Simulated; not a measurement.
# Capture of an electron: V_F in ScOF

An F vacancy (V_F) in ScOF (P2₁/c), in a supercell of 192 atoms. It takes up an electron and goes from charge +1 to 0, without light: the energy goes into the lattice (PBEsol curves).

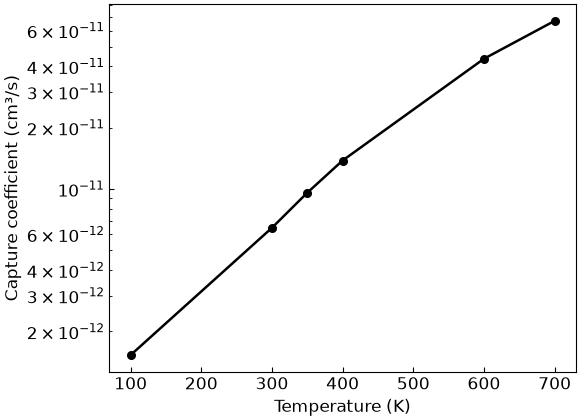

At 300 K the coefficient is 6.5 × 10⁻¹² cm³/s. With 1 × 10¹⁷ such defects per cm³ a free electron would last about 1.5 × 10⁻⁶ s if nothing else caught it; capture with light isn't counted. From 100 to 700 K it changes by a factor of 44, upwards, as is usual for capture by vibrations. Only one effective coordinate of the defect is counted, no long-range polar vibration of the host. In PBEsol each capture sets 0.80 eV free, which goes into vibrations; as the gap is too small there, the true figure may well be larger. Such rates depend exponentially on the curves, so errors of a power of ten or more are common, and a semilocal functional misplaces the level. Whether ScOF takes this structure at room conditions isn't tested here.

Unless a measurement is named, the values are calculated.

Wall times in the study that this comes from, which may hold more runs than are used here, on shared hosts:

| run | level | formula | atoms | charge | k-mesh | cutoff | hardware | runs | wall time |
| --- | --- | --- | --- | --- | --- | --- | --- | --- | --- |
| cell relaxation | PBEsol | ScOF | 12 | 0 | 6×6×6 | 420 eV | 1 × NVIDIA GB200 with 12 threads of Arm Neoverse V2 | 1 | 6 s |
| DFPT phonons | PBEsol | ScOF | 12 | 0 | 5×5×5 | 420 eV | 1 × NVIDIA GB200 with 12 threads of Arm Neoverse V2 | 1 | 12 s |
| SCF | PBEsol | ScOF | 12 to 192 | 0 | 1×1×1 to 6×6×6 | 420 eV | 1 × NVIDIA GB200 with 12 threads of Arm Neoverse V2 | 3 | 1.4 to 2 s each |
| relaxation of atoms | PBEsol | ScOF; Sc64O64F63 | 24 to 192 | 0 to +1 | 1×1×1 to 2×2×2 | 420 eV | 1 × NVIDIA GB200 with 12 threads of Arm Neoverse V2 | 4 | 1.7 to 8.5 s each |
| relaxation of atoms | PBEsol, spin-polarised | Sc64O64F63 | 191 | 0 | 1×1×1 | 420 eV | 1 × NVIDIA GB200 with 12 threads of Arm Neoverse V2 | 1 | 12 s |
| SCF, from a saved state | PBEsol | Sc64O64F63 | 191 | +1 | 1×1×1 | 420 eV | 1 × NVIDIA GB200 with 12 threads of Arm Neoverse V2 | 9 | 2.1 to 4.4 s each |
| SCF, from a saved state | PBEsol, spin-polarised | Sc64O64F63 | 191 | 0 | 1×1×1 | 420 eV to 820 eV | 1 × NVIDIA GB200 with 12 threads of Arm Neoverse V2 | 13 | 4.3 to 7 s each |
| SCF and fields at the nuclei, from a saved state | PBEsol, spin-polarised | Sc64O64F63 | 191 | 0 | 1×1×1 | 420 eV | 1 × NVIDIA GB200 with 12 threads of Arm Neoverse V2 | 1 | 16 s |
| SCF and bands | PBEsol | ScOF | 12 | 0 | 6×6×6 | 420 eV | 1 × NVIDIA GB200 with 12 threads of Arm Neoverse V2 | 2 | 3.7 s each |
| SCF | PBEsol, spin-polarised | Sc64O64F63 | 191 | 0 | 1×1×1 | 820 eV | 1 × NVIDIA GB200 with 12 threads of Arm Neoverse V2 | 1 | 12 s |
| SCF and states at listed k-points, from a saved state | PBEsol | ScOF | 12 | 0 | 6×6×6 | 420 eV | 1 × NVIDIA GB200 with 12 threads of Arm Neoverse V2 | 1 | 3.1 s |
| capture-carriers (post-processing) | PBEsol | Sc64O64F63 | 191 | 0 | – | – | 12 threads of Arm Neoverse V2 | 1 | 0.41 s |

Each time is that of one step. Some steps read the files of earlier runs, which need not all be listed here.
